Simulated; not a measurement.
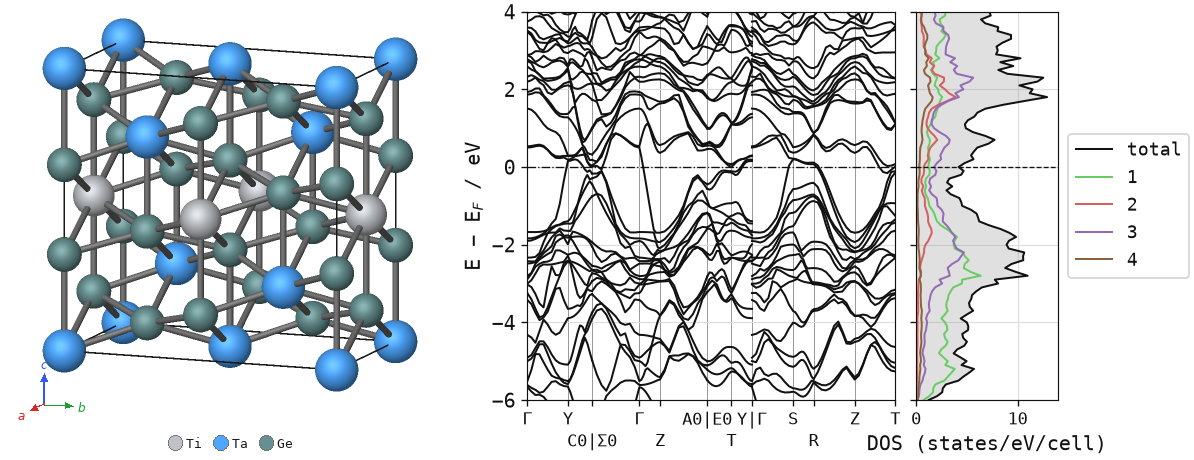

Band structure and density of states, beside the structure. Energies are counted from the Fermi level. The partial curves are projected on Löwdin-orthogonalised atomic shells.

The material is Ta₃TiGe₈, space group C222 (No. 21), 12 atoms in the cell; a = 5.11 Å, b = 5.11 Å, c = 8.77 Å, α = 90.00°, β = 90.00°, γ = 120.89°.

DFT PBEsol, scalar-relativistic, plane waves, PAW, no spin polarisation, 8×8×4 k mesh, 420 eV cutoff.

> The numbered curves are projections. Which is which? The candidates: Ge 4p, Ge 4s, Ta 5d, Ti 3d.

1 is Ge 4p; 2 is Ti 3d; 3 is Ta 5d; 4 is Ge 4s.

> Does this material conduct, going by its bands?

A metal: bands cross the Fermi level along this path.

The structure is an invented one, so it need not be a known or stable phase. The cell is at −5 GPa in this functional. Spin-orbit coupling is left out, which matters for Ta.

Run time: the PBEsol single point behind this (12 atoms in its input) took 3 min (wall time) on 4 threads of Arm Neoverse V2, with a peak memory of 2.1 GiB. The host was shared, so the time is rough. The program was a development build.
